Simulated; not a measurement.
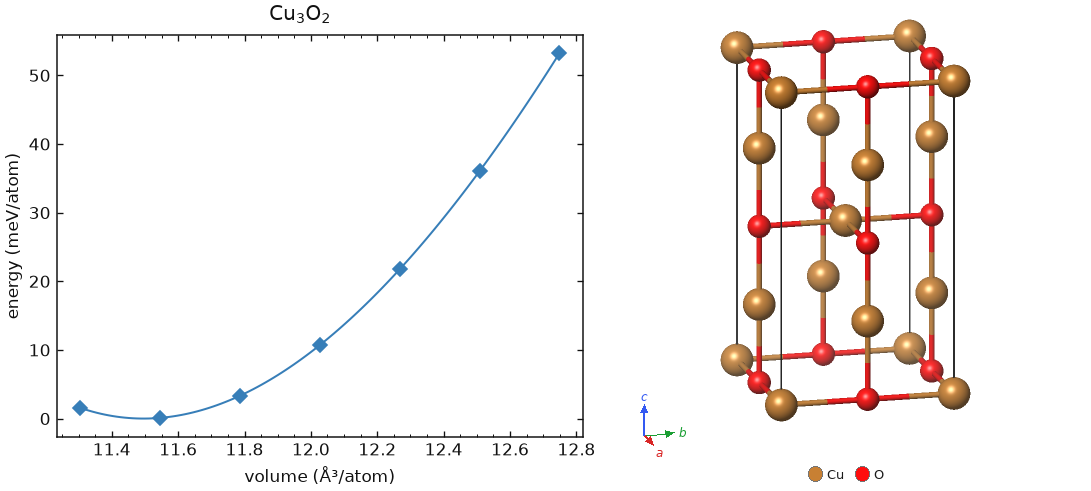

The picture above shows the energy against volume for Cu₃O₂, space group I4/mmm (No. 139). The conventional cell is drawn beside the plot.

The given structure:
```
CELL_PARAMETERS angstrom
-2.02298 2.02298 3.67362
2.02298 -2.02298 3.67362
2.02298 2.02298 -3.67362
ATOMIC_POSITIONS crystal
Cu 0.00000 0.00000 0.00000
Cu 0.75000 0.25000 0.50000
Cu 0.25000 0.75000 0.50000
O 0.50000 0.00000 0.50000
O 0.00000 0.50000 0.50000
```

How it was computed, with an electronic-structure code: all-electron LAPW DFT, no spin polarisation; energies at scaled volumes of the given cell, shape and fractions fixed, counted from the fit's minimum, third-order Birch-Murnaghan fit. Level: PBEsol.

```json
{"setting": "k mesh", "value": "9×9×9"}
{"setting": "occupations", "value": "Fermi–Dirac"}
{"setting": "smearing width", "value": "0.05 eV"}
{"setting": "potentials", "value": "all electron LAPW, scalar relativistic"}
{"setting": "program settings", "value": "basis error eV/atom 0.001"}
```

From this curve and the settings, what does the calculation give for the pressure at the same points?

The pressure falls from 2.65 GPa at volume 11.31 Å³/atom to −12.31 GPa at 12.75 Å³/atom, and changes sign near 11.50 Å³/atom.

| volume (Å³/atom) | pressure (GPa) |
| --- | --- |
| 11.31 | 2.65 |
| 11.55 | −0.66 |
| 11.79 | −3.59 |
| 12.03 | −6.19 |
| 12.27 | −8.48 |
| 12.51 | −10.51 |
| 12.75 | −12.31 |

Note: shape and atomic fractions are frozen while scaling, which makes layered, chain and framework solids too stiff.

Timing: the PBEsol equation of state behind this (5 atoms in its input) took 3.4 min of wall time on 4 threads of Arm Neoverse V2. The host was shared, and the program was a development build.
